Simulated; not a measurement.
## Charge state −1 of H_i (bond centre, by C) in SiC (F-43m)

How does the lattice of SiC (F-43m) respond to H_i (bond centre, by C) at charge −1, and which states lie at the filling edge? The model is a cell of 54 host atoms with 1 H put in.

Program: an electronic-structure code. Level of theory: plane-wave PAW DFT, r2SCAN; relaxation and single points of a defect supercell at fixed charge in a uniform background. Results are calculated unless marked as measured.

**1. Set-up**

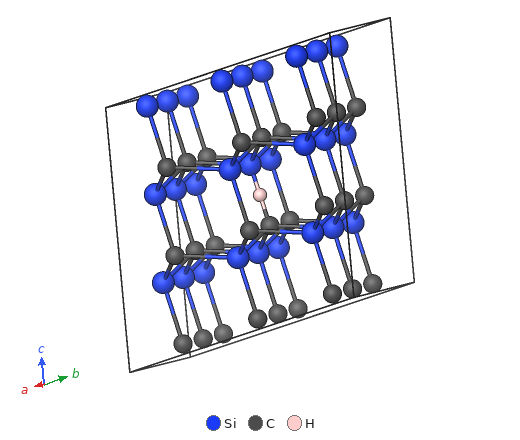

The starting structure, seen slightly off an axis (silicon blue, carbon dark grey, hydrogen pink).

The cell holds 55 atoms: 27 Si, 27 C and 1 H. Cell: a = 9.242 Å, b = 9.242 Å, c = 9.242 Å, α = 60.0°, β = 60.0°, γ = 60.0°. It derives from SiC (space group F-43m). Nearest the centre at fractional (0.375, 0.375, 0.542): H55 at 0.00 Å, Si29 at 0.94 Å, C28 at 0.94 Å, C30 at 2.37 Å, C24 at 2.37 Å, C12 at 2.37 Å, Si33 at 2.37 Å, Si45 at 2.37 Å. The cell carries charge −1.

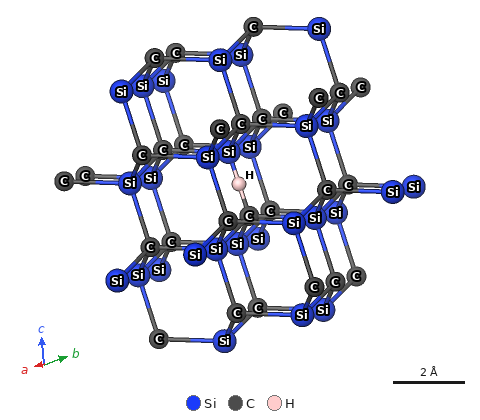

The atoms within 5 Å of the centre.

The host's dielectric constants go in as inputs: 7.01 for the electrons alone, 10.34 with the ions, computed on the host (DFPT, PBEsol, on the LDA cell), and a cell off the functional's own equilibrium shifts the ionic part.

The cell's shortest repeat is 9.2 Å.

**2. Relaxing the atoms, r2SCAN**

Each atom starts 0.05 Å or so off its site in a random direction: a symmetric start keeps its symmetry, and would miss off-centre moves and Jahn–Teller distortions. Forces are taken on a 2×2×2 shifted mesh. The cell holds 1 electron more than the neutral one, with a uniform background that keeps it neutral on the whole.

Input file qm1.relax/input.yaml:

```yaml
crystal:
  lattice:
    - [0.0, 6.53484224, 6.53484224]
    - [6.53484224, 0.0, 6.53484224]
    - [6.53484224, 6.53484224, 0.0]
  atoms:
    - { symbol: Si, position: [0.0, 0.0, 0.0] }
    - { symbol: C, position: [0.08333333, 0.08333333, 0.08333333] }
    - { symbol: Si, position: [0.0, 0.0, 0.33333333] }
    - { symbol: C, position: [0.08333333, 0.08333333, 0.41666667] }
    - { symbol: Si, position: [0.0, 0.0, 0.66666667] }
    - { symbol: C, position: [0.08333333, 0.08333333, 0.75] }
    - { symbol: Si, position: [0.0, 0.33333333, 0.0] }
    - { symbol: C, position: [0.08333333, 0.41666667, 0.08333333] }
    - { symbol: Si, position: [0.0, 0.33333333, 0.33333333] }
    - { symbol: C, position: [0.08333333, 0.41666667, 0.41666667] }
    - { symbol: Si, position: [0.0, 0.33333333, 0.66666667] }
    - { symbol: C, position: [0.08333333, 0.41666667, 0.75] }
    - { symbol: Si, position: [0.0, 0.66666667, 0.0] }
    - { symbol: C, position: [0.08333333, 0.75, 0.08333333] }
    - { symbol: Si, position: [0.0, 0.66666667, 0.33333333] }
    - { symbol: C, position: [0.08333333, 0.75, 0.41666667] }
    - { symbol: Si, position: [0.0, 0.66666667, 0.66666667] }
    - { symbol: C, position: [0.08333333, 0.75, 0.75] }
    - { symbol: Si, position: [0.33333333, 0.0, 0.0] }
    - { symbol: C, position: [0.41666667, 0.08333333, 0.08333333] }
    - { symbol: Si, position: [0.33333333, 0.0, 0.33333333] }
    - { symbol: C, position: [0.41666667, 0.08333333, 0.41666667] }
    - { symbol: Si, position: [0.33333333, 0.0, 0.66666667] }
    - { symbol: C, position: [0.41666667, 0.08333333, 0.75] }
    - { symbol: Si, position: [0.33333333, 0.33333333, 0.0] }
    - { symbol: C, position: [0.41666667, 0.41666667, 0.08333333] }
    - { symbol: Si, position: [0.33333333, 0.33333333, 0.33333333] }
    - { symbol: C, position: [0.41666667, 0.41666667, 0.41666667] }
    - { symbol: Si, position: [0.33333333, 0.33333333, 0.66666667] }
    - { symbol: C, position: [0.41666667, 0.41666667, 0.75] }
    - { symbol: Si, position: [0.33333333, 0.66666667, 0.0] }
    - { symbol: C, position: [0.41666667, 0.75, 0.08333333] }
    - { symbol: Si, position: [0.33333333, 0.66666667, 0.33333333] }
    - { symbol: C, position: [0.41666667, 0.75, 0.41666667] }
    - { symbol: Si, position: [0.33333333, 0.66666667, 0.66666667] }
    - { symbol: C, position: [0.41666667, 0.75, 0.75] }
    - { symbol: Si, position: [0.66666667, 0.0, 0.0] }
    - { symbol: C, position: [0.75, 0.08333333, 0.08333333] }
    - { symbol: Si, position: [0.66666667, 0.0, 0.33333333] }
    - { symbol: C, position: [0.75, 0.08333333, 0.41666667] }
    - { symbol: Si, position: [0.66666667, 0.0, 0.66666667] }
    - { symbol: C, position: [0.75, 0.08333333, 0.75] }
    - { symbol: Si, position: [0.66666667, 0.33333333, 0.0] }
    - { symbol: C, position: [0.75, 0.41666667, 0.08333333] }
    - { symbol: Si, position: [0.66666667, 0.33333333, 0.33333333] }
    - { symbol: C, position: [0.75, 0.41666667, 0.41666667] }
    - { symbol: Si, position: [0.66666667, 0.33333333, 0.66666667] }
    - { symbol: C, position: [0.75, 0.41666667, 0.75] }
    - { symbol: Si, position: [0.66666667, 0.66666667, 0.0] }
    - { symbol: C, position: [0.75, 0.75, 0.08333333] }
    - { symbol: Si, position: [0.66666667, 0.66666667, 0.33333333] }
    - { symbol: C, position: [0.75, 0.75, 0.41666667] }
    - { symbol: Si, position: [0.66666667, 0.66666667, 0.66666667] }
    - { symbol: C, position: [0.75, 0.75, 0.75] }
    - { symbol: H, position: [0.375, 0.375, 0.541667] }
  host:
    repeats: [3, 3, 3]
    atoms:
      - { symbol: Si, position: [0.0, 0.0, 0.0] }
      - { symbol: C, position: [0.25, 0.25, 0.25] }
total_charge: -1
basis:
  ecutwfc: 500
  xc_grid: 2
hamiltonian:
  xc: r2scan
kpoints:
  mp_grid: { grid: [2, 2, 2], shift: [0.5, 0.5, 0.5] }
scf:
  occupations: { method: fixed }
  max_iter: 60
output:
  forces: true
  charged_corrections:
    epsilon: 7.01
    static_epsilon: 10.34
    defect_position: [0.375, 0.375, 0.541667]
relax:
  f_tol: 0.02
  max_steps: 80
  random_displacement: { amplitude: 0.05, seed: 2476 }
checkpoint:
  write: "../qm1.relax.run"
  compress: false
  write_wavefunctions: true
  write_every: 100000
```

Run with:

```sh
$ dft run input.yaml --threads 4 --pin off --max-ram 7536MiB --backend cpu --events-out ev --progress --plain --runs-dir out
```

Numbers of over 12 decimals in the logs are rounded to 6 here.

Log:

```text
[... repeated set-up lines and file paths are left out, and long positions are rounded to six places ...]
Engine: dft, aarch64-unknown-linux-gnu
Pseudopotentials: kind: paw
Pseudopotential: Si, paw, valence charge 4, recommended cutoff 500 eV (meta_gga), Si.paw
Pseudopotential: C, paw, valence charge 4, recommended cutoff 500 eV (meta_gga), C.paw
Pseudopotential: H, paw, valence charge 1, recommended cutoff 500 eV (meta_gga), H.paw
Functional definition: r2SCAN
  parameter k0 = 0.174
  parameter k1 = 0.065
  parameter a1 = 4.9479
  exchange = r2scan_x(k0 = k0, k1 = k1, a1 = a1)
  correlation = r2scan_c
Crystal: 55 atoms, lattice volume = 558.130 Å³
Basis set: ecut = 500 eV, 14163 PW (Γ), exchange–correlation on 144×144×144 points (8 copies of the dense FFT grid, shifted against one another)
Bands: 164, of which v1, the nominal top of the filled ones, is band 109 counted from 1 (108 counted from 0)
Symmetry: 1 space group operations
k-points: 4 of 8 (time reversal used)
Non-local potential: Si, projectors of the file, l = 0: 2, l = 1: 2, l = 2: 2
Non-local potential: C, projectors of the file, l = 0: 2, l = 1: 2, l = 2: 1
Non-local potential: H, projectors of the file, l = 0: 2, l = 1: 1
PAW form: soft (Blöchl's): semilocal exchange-correlation on the pseudo side does not see the compensation charge
PAW frozen core: Si, regenerated for the run's functional (the file was generated under x = pbe(κ = 0.804, μ = 0.219515), c = pbe(β = 0.066725))
PAW frozen core: C, regenerated for the run's functional (the file was generated under x = pbe(κ = 0.804, μ = 0.219515), c = pbe(β = 0.066725))
PAW one-centre angular grid: Si, 302 points (default); XC on 160 Gauss nodes
PAW one-centre angular grid: C, 302 points (default); XC on 239 of its mesh's 2573 points in the sphere
PAW one-centre angular grid: H, 302 points (default); XC on 160 Gauss nodes
Initial density: superposition of atomic densities (neutral atoms scaled as one to the charged cell's electrons: chi_scale 0, normalization atom), corrected by the library's trained network
Initial wavefunctions: pseudopotential atomic-orbital guess
Functional: x = r2scan, c = r2scan; τ floored in thin density (d = 2e-4 eV/Å³)
SCF iter   1: F=—  HF=-24052.920792 eV  |F-HF|=—  |Δ(HF+E_count)|=         —  Δρ=1.58e-2  dr2=2.86e0  dr2_τ=5.15e0  ethr=1.77e-3  ⟨swp⟩=5.0  Hψ=2335  notcnv=0  defer=212
preconditioner: auto → Resta (q_TF=auto, 2.333 Å⁻¹)  ε∞=4.2  [insulator: Δε(μ)=0.125 eV  Ē_g=12.901 eV  n_scr=112 (ndim 8)  ℏωp=23.2 eV  f_vac=0.000  ε∞_Penn≈4.2]
SCF iter   2: F=—  HF=-24053.270048 eV  |F-HF|=—  |Δ(HF+E_count)|=   3.49e-1  Δρ=7.87e-3  dr2=4.17e-1  dr2_τ=1.74e-2  ethr=1.31e-3  ⟨swp⟩=3.0  Hψ=1137  notcnv=0  defer=212
SCF iter   3: F=—  HF=-24053.161104 eV  |F-HF|=—  |Δ(HF+E_count)|=   1.09e-1  Δρ=2.50e-3  dr2=2.22e-2  dr2_τ=1.54e-3  ethr=1.91e-4  ⟨swp⟩=3.0  Hψ=911  notcnv=0  defer=212
SCF iter   4: F=—  HF=-24053.160954 eV  |F-HF|=—  |Δ(HF+E_count)|=   1.50e-4  Δρ=5.46e-4  dr2=1.30e-3  dr2_τ=2.12e-4  ethr=1.02e-5  ⟨swp⟩=2.8  Hψ=907  notcnv=0  defer=212
SCF iter   5: F=—  HF=-24053.160945 eV  |F-HF|=—  |Δ(HF+E_count)|=   8.98e-6  Δρ=1.33e-4  dr2=8.78e-5  dr2_τ=9.26e-6  ethr=5.94e-7  ⟨swp⟩=2.0  Hψ=1092  notcnv=0  defer=212
SCF iter   6: F=-24053.160985 eV  HF=-24053.160983 eV  |F-HF|=1.77e-6  |Δ(HF+E_count)|=   3.83e-5  Δρ=3.08e-5  dr2=3.59e-6  dr2_τ=3.38e-7  ethr=4.59e-9  ⟨swp⟩=5.0  Hψ=2171  notcnv=0
SCF 1 converged in 6 iterations: F = -24053.160985 eV  dr2 = 3.59e-6
  greatest PAW one-centre occupation: 0.690 electrons in one spin orbital (limit 2), on the Si atom at site 28 (counted from 0), in its partial waves of l = 0
relax step   1: F+E_penalty+E_count = -24053.16098477 eV  Δ(F+E_penalty+E_count) = +0.000e0 eV  max|allowed force component| = 3.322e1 eV/Å  Δτ_max = 0.0000 Å  (6 SCF iters, dr2 threshold 1.00e-5 eV, accepted)
[... the SCF cycles and remarks between the steps are left out from here to the last step ...]
relax step   2: F+E_penalty+E_count = -24062.63119970 eV  Δ(F+E_penalty+E_count) = -9.470e0 eV  max|allowed force component| = 1.218e1 eV/Å  Δτ_max = 0.1219 Å  (6 SCF iters, dr2 threshold 1.00e-4 eV, accepted)
relax step   3: F+E_penalty+E_count = -24065.96724651 eV  Δ(F+E_penalty+E_count) = -3.336e0 eV  max|allowed force component| = 5.227e0 eV/Å  Δτ_max = 0.1852 Å  (6 SCF iters, dr2 threshold 1.00e-4 eV, accepted)
relax step   4: F+E_penalty+E_count = -24067.29313677 eV  Δ(F+E_penalty+E_count) = -1.326e0 eV  max|allowed force component| = 1.651e0 eV/Å  Δτ_max = 0.1968 Å  (6 SCF iters, dr2 threshold 1.00e-4 eV, accepted)
relax step   5: F+E_penalty+E_count = -24067.59600323 eV  Δ(F+E_penalty+E_count) = -3.029e-1 eV  max|allowed force component| = 8.633e-1 eV/Å  Δτ_max = 0.1913 Å  (5 SCF iters, dr2 threshold 1.00e-4 eV, accepted)
relax step   6: F+E_penalty+E_count = -24067.65589828 eV  Δ(F+E_penalty+E_count) = -5.990e-2 eV  max|allowed force component| = 4.013e-1 eV/Å  Δτ_max = 0.0803 Å  (4 SCF iters, dr2 threshold 7.44e-5 eV, accepted)
relax step   7: F+E_penalty+E_count = -24067.66565949 eV  Δ(F+E_penalty+E_count) = -9.761e-3 eV  max|allowed force component| = 6.296e-2 eV/Å  Δτ_max = 0.0363 Å  (4 SCF iters, dr2 threshold 3.48e-5 eV, accepted)
relax step   8: F+E_penalty+E_count = -24067.66656200 eV  Δ(F+E_penalty+E_count) = -9.025e-4 eV  max|allowed force component| = 5.191e-2 eV/Å  Δτ_max = 0.0120 Å  (5 SCF iters, accepted)
SCF iter   1: F=—  HF=-24067.667329 eV  |F-HF|=—  |Δ(HF+E_count)|=         —  Δρ=2.17e-4  dr2=3.77e-4  dr2_τ=2.75e-4  ethr=1.42e-6  ⟨swp⟩=4.0  Hψ=1297  notcnv=0  defer=212
SCF iter   2: F=—  HF=-24067.667259 eV  |F-HF|=—  |Δ(HF+E_count)|=   7.02e-5  Δρ=1.14e-4  dr2=7.77e-5  dr2_τ=7.64e-7  ethr=1.73e-7  ⟨swp⟩=2.2  Hψ=824  notcnv=0  defer=203
SCF iter   3: F=—  HF=-24067.667005 eV  |F-HF|=—  |Δ(HF+E_count)|=   2.53e-4  Δρ=2.02e-5  dr2=1.70e-6  dr2_τ=1.23e-7  ethr=3.57e-8  ⟨swp⟩=2.0  Hψ=793  notcnv=0  defer=196
SCF iter   4: F=—  HF=-24067.667006 eV  |F-HF|=—  |Δ(HF+E_count)|=   4.70e-7  Δρ=5.65e-6  dr2=1.76e-7  dr2_τ=1.17e-8  ethr=7.79e-10  ⟨swp⟩=2.0  Hψ=876  notcnv=0  defer=196
SCF iter   5: F=-24067.667006 eV  HF=-24067.667006 eV  |F-HF|=2.35e-9  |Δ(HF+E_count)|=   4.95e-8  Δρ=1.17e-6  dr2=1.09e-8  dr2_τ=7.34e-10  ethr=4.59e-11  ⟨swp⟩=4.0  Hψ=1833  notcnv=0
SCF 9 converged in 5 iterations: F = -24067.667006 eV  dr2 = 1.09e-8
relax step   9: F+E_penalty+E_count = -24067.66700567 eV  Δ(F+E_penalty+E_count) = -4.437e-4 eV  max|allowed force component| = 1.403e-2 eV/Å  Δτ_max = 0.0036 Å  (5 SCF iters, accepted)
NSCF: frozen V_eff on 4 k-points
the band table was solved once a step of the walk had ended and its energy, with any forces and stress, was formed, with the checks that follow a solve (3737 applications of the Hamiltonian). They found nothing against the state; [...]
iter 1 solved again at ethr=5.04e-12 eV; its pass at ethr=3.10e-3 eV (dr2=1.10e-8 eV) is discarded
SCF iter   1: F=—  HF=-24067.667006 eV  |F-HF|=—  |Δ(HF+E_count)|=         —  Δρ=1.17e-6  dr2=1.09e-8  dr2_τ=7.34e-10  ethr=5.04e-12  ⟨swp⟩=1.0  Hψ=1828  notcnv=0
SCF iter   2: F=-24067.667006 eV  HF=-24067.667006 eV  |F-HF|=1.20e-9  |Δ(HF+E_count)|=   1.01e-9  Δρ=6.41e-7  dr2=2.02e-9  dr2_τ=7.83e-11  ethr=5.02e-12  ⟨swp⟩=3.0  Hψ=1348  notcnv=0
SCF 10 converged in 2 iterations: F = -24067.667006 eV  dr2 = 2.02e-9
NSCF: frozen V_eff on 4 k-points
the band table was solved once a step of the walk had ended and its energy, with any forces and stress, was formed, with the checks that follow a solve (2378 applications of the Hamiltonian). They found nothing against the state; [...]
SCF converged after 2 iterations
Free energy (F): -24067.667006 eV
Harris-Foulkes:  -24067.667006 eV  (|F-HF|=1.20e-9)
Internal energy: -24067.667006 eV  (E = F + TS)
E sigma→0 (E₀):  -24067.667006 eV
Fermi energy:    11.123107 eV
--- Per-component energies (eV) ---
  E_band       = 695.577322
  E_kinetic    = 3717.347147
  E_local      = -2828.363884  (includes V_loc(G=0)·N_el)
  E_nonlocal   = 1368.548909
  E_hartree    = 886.195639
  E_xc         = -2760.558308
  E_vxc        = -3238.021021  (∫ρ·V_xc dr)
  E_paw        = -16749.927186  (= ΣΔE_a)
  E_vpaw       = -249.040224  (= ΣTr[D̂ρ^β])
  E_aug_tail   = -0.000290  (compensation charges beyond the density's cutoff)
  E_vtau       = 152.715440  (kinetic-family band-sum trace: ∫τ·v_τ [+ j·A + Jᵃ·Aᵃ] dr)
  E_ewald      = -7698.176451
  E_core_change = -2.732581  (= ΣΔE_core)
  E_smearing   = -0.000000  (= −TS)
  E_closure    = 0.000000  (closes the sum)
  E_deformation_potential = -18.146029  (in the stress; not in F)
  Σ components = -24067.667006   (vs F -24067.667006, Δ=0.00e0)
--- Forces (eV/Å), atoms counted from 1 ---
  atom   1  Si     0.00337342     0.00504668     0.00274848
  atom   2  C     -0.00438169    -0.00555145    -0.00521129
  [... 9 atoms left out ...]
  atom  12  C     -0.00389334     0.00571204    -0.00367821
  [... 11 atoms left out ...]
  atom  24  C      0.00548436    -0.00388593    -0.01225895
  [... 2 atoms left out ...]
  atom  27  Si    -0.00051814     0.00189163     0.00053428
  atom  28  C      0.00680069    -0.01192314    -0.00668334
  atom  29  Si     0.00272473     0.00402409     0.00092153
  atom  30  C      0.00787036    -0.00077030    -0.00592691
  [... 2 atoms left out ...]
  atom  33  Si     0.00060106     0.00204032     0.00043464
  [... 11 atoms left out ...]
  atom  45  Si    -0.00153259     0.01385842     0.00122358
  [... 1 atom left out ...]
  atom  47  Si     0.00078790    -0.00084554     0.00153253
  [... 7 atoms left out ...]
  atom  55  H      0.00052538     0.00296571     0.00069126
  max |Σ_I F_I| component: 3.17e-3 eV/Å
--- Charged-cell corrections in eV (Makov–Payne, q = -1.000 e, ε = 10.340) ---
  F (periodic)     = -24067.667006  (uncorrected; the corrections below are reported, never added to it)
  E_corr1          = +0.244266  (monopole, q²α_M/2εL)
  F Makov-Payne    = -24067.422740  (F + E_corr1; no measured alignment; for a localised charge, not one spread in a band: unchecked)
  no potential alignment in this run, which stands beside a crystal: run the host's input off dft write-host-input, and read the two finished runs by dft place-levels (neither reads a slab, a wire or a sheet, whose cell leaves a vacuum)
--- Band table (eV) ---
  k-point 0: bands = ["-6.7734", "-5.6842", "-5.0887", "-4.9643", [... 156 left out ...] "18.2561", "18.3741", "18.3899", "18.4818"]
  k-point 1: bands = ["-6.4060", "-6.0408", "-5.6707", "-5.3439", [... 156 left out ...] "18.0385", "18.1167", "18.2042", "18.2815"]
  [... further k-points left out ...]
--- Relaxed structure (9 steps of the walk, 9 accepted, 0 SCFs on fresh bases) ---
  F+E_penalty+E_count = -24067.66700567 eV   max|allowed force component| = 1.403e-2 eV/Å
  atoms:
    - { symbol: Si, position: [-0.001264, 0.000182, 0.001354] }
    - { symbol: C, position: [0.079669, 0.081112, 0.087489] }
    [... 9 atoms left out ...]
    - { symbol: C, position: [0.074476, 0.420607, 0.752162] }
    [... 11 atoms left out ...]
    - { symbol: C, position: [0.419195, 0.075994, 0.752083] }
    [... 2 atoms left out ...]
    - { symbol: Si, position: [0.333135, 0.334550, 0.326164] }
    - { symbol: C, position: [0.426807, 0.428143, 0.384124] }
    - { symbol: Si, position: [0.301462, 0.302926, 0.759770] }
    - { symbol: C, position: [0.419017, 0.420400, 0.751538] }
    [... 2 atoms left out ...]
    - { symbol: Si, position: [0.333140, 0.673035, 0.326461] }
    [... 11 atoms left out ...]
    - { symbol: Si, position: [0.671586, 0.334539, 0.326525] }
    [... 1 atom left out ...]
    - { symbol: Si, position: [0.665899, 0.334204, 0.665975] }
    [... 7 atoms left out ...]
    - { symbol: H, position: [0.378001, 0.379887, 0.527228] }
```

It took 3.6 min on 4 threads of Arm Neoverse V1, shared host; peak memory 2.8 GiB.

Step by step:

```tsv
step	energy less that of the first step (eV)	largest force component (eV/Å)
1	0.0000	33.2183
2	-9.4702	12.1762
3	-12.8063	5.2268
4	-14.1322	1.6513
5	-14.4350	0.8633
6	-14.4949	0.4013
7	-14.5047	0.0630
8	-14.5056	0.0519
9	-14.5060	0.0140
```

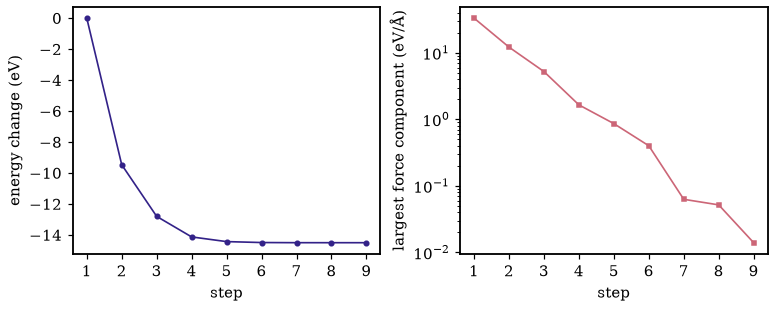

Energy and largest force along the relaxation.

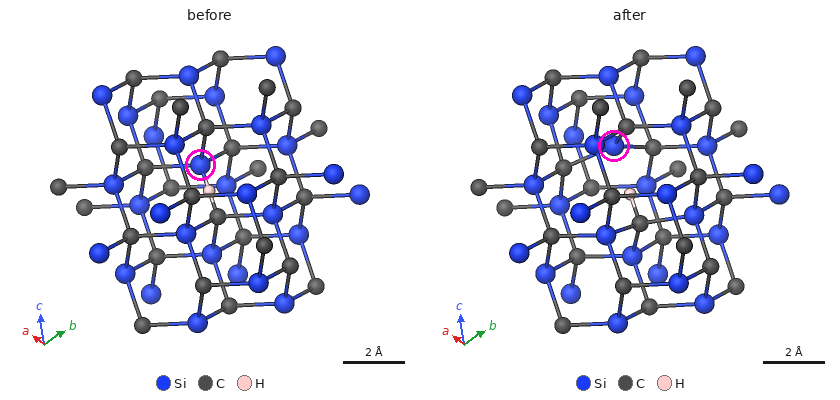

Before and after: the atoms that start within 5 Å of the centre. Si29, which moves most, is ringed if it is among them.

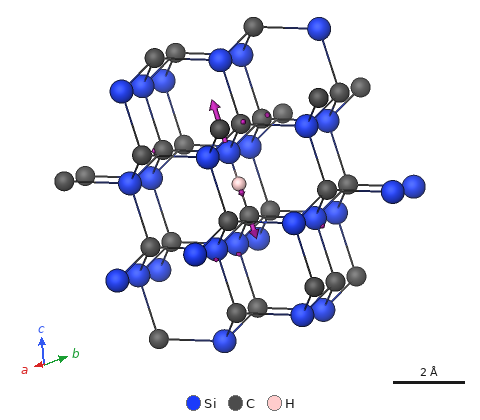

Displacements in the relaxation from the typed sites near the centre, exaggerated, the mean shift taken out; the longest in the cell stands for 0.70 Å.

The atoms that moved most (Å, from the sites as typed, ahead of the random displacement, the mean shift of all atoms taken out):

```tsv
atom	dx	dy	dz	length
Si29	0.403	0.403	-0.403	0.698
C28	-0.144	-0.144	0.145	0.250
H55	-0.069	-0.072	0.055	0.114
Si27	-0.046	-0.046	0.010	0.065
Si33	-0.010	-0.044	0.044	0.063
Si45	-0.043	-0.010	0.044	0.062
C12	0.033	-0.041	-0.029	0.060
C24	-0.041	0.033	-0.028	0.060
```

The largest force component ends at 0.0140 eV/Å, within the tolerance of 0.02 eV/Å. The energy fell by 14.51 eV, counted from the randomly displaced start.

Neighbours of H55 at the end:

```tsv
atom	distance (Å)
C28	1.080
Si29	1.755
Si27	2.350
Si33	2.361
Si45	2.363
C12	2.495
C24	2.497
C30	2.507
```

Among the bonds that opened: Si29–C28 1.89 to 2.83 Å.

Among the atoms that came to bonding distance: Si29–Si7 2.53 Å (from 3.08); Si29–Si19 2.53 Å (from 3.08); Si29–Si25 2.53 Å (from 3.08).

[end of part 1 of 2]

[Logs are printed without paths, hosts, clocks, repeated set-up lines and the standing remarks that a program may print on its own settings, such as how far it seeks lower states.]

[Hosts, paths, dates, database ids (printed as entryN), source tags and the programs' standing remarks are cut or masked in the printed files.]

[A defect's name tells the site on which it was built; relaxed atoms can leave that site.]

[For some hosts the program warned that the k-mesh of the response run may be too coarse for force constants and the static dielectric constant; such warnings are not shown here.]
